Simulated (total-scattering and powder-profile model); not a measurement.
# Small-angle scattering by a nanoparticle of CdMoO₄

A sphere 1.2 nm across, with 63 atoms, was cut from crystalline CdMoO₄, and its scattering of neutrons was summed over all pairs of atoms. It lies in vacuum.

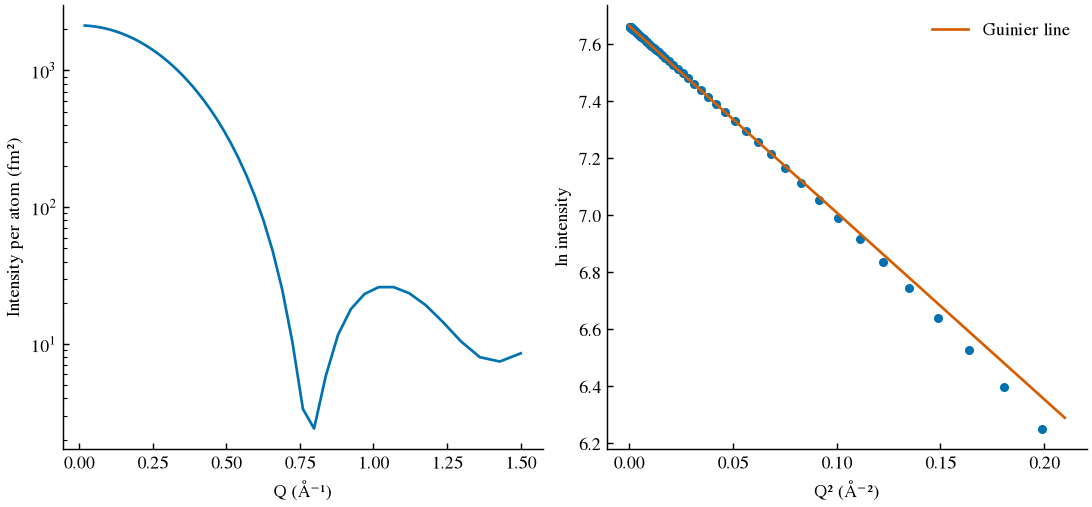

At small Q the intensity follows exp(−Q²R_g²/3). The slope of ln I against Q² is −6.6 Å², so R_g = √(3 × 6.6) = 4.4 Å; the atoms' positions give 4.4 Å. For a smooth sphere R_g = √(3/5) R, 4.6 Å for the radius of 6 Å. The first minimum, at 0.79 Å⁻¹, tells the size too: a sphere has it where QR = 4.49, so R = 5.7 Å.

Values given without a source come from calculations.

Measured cost of a run of the study that this comes from (pymatgen, X-ray powder pattern, CdMoO4): 1.8 s on 1 thread of Arm Neoverse V1, shared host.
